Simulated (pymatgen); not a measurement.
# Cs₂O seen with X-rays and with neutrons

Cs₂O, orthorhombic, space group Pnnm (No. 58); a = 6.328 Å, b = 7.177 Å and c = 4.340 Å (computed by DFT). The two patterns below are simulations from the same structure, for X-rays of 0.2066 Å and neutrons of 1.622 Å (without magnetic scattering). The axis d doesn’t depend on the wavelength, so lines of the same planes stand at the same place.

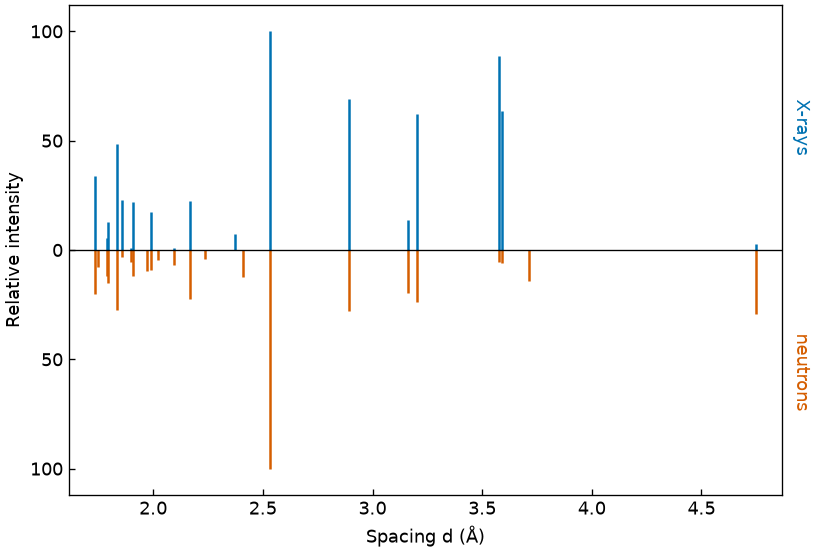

(121), at d = 2.534 Å, is the strongest line with both in the range shown. (110) goes from 3 % with X-rays to 29 % with neutrons. (101) goes from 89 % with X-rays to 5 % with neutrons. X-rays scatter from electrons, so Cs with 55 of them outweighs O with 8, and the atoms' scattering falls off towards small d. Neutrons scatter from nuclei, without such a fall-off, and with scattering lengths that have nothing to do with the number of electrons: 5.4 fm for Cs and 5.8 fm for O. The X-ray pattern was computed with B factors of 0.4 to 0.9 Å², the neutron pattern with B factors of 0.8 to 1.2 Å². Both patterns are scaled to their strongest line in the range shown; lines under about 0.5 % are missing. The structure is taken as given: this run doesn't tell whether it is the form that the compound takes at room conditions.

Run times and hardware (pymatgen, Cs2O), all on 1 thread of Arm Neoverse V1, shared host:

| run | wall time |
| --- | --- |
| X-ray powder pattern | 1.7 s |
| neutron powder pattern | 1.5 s |
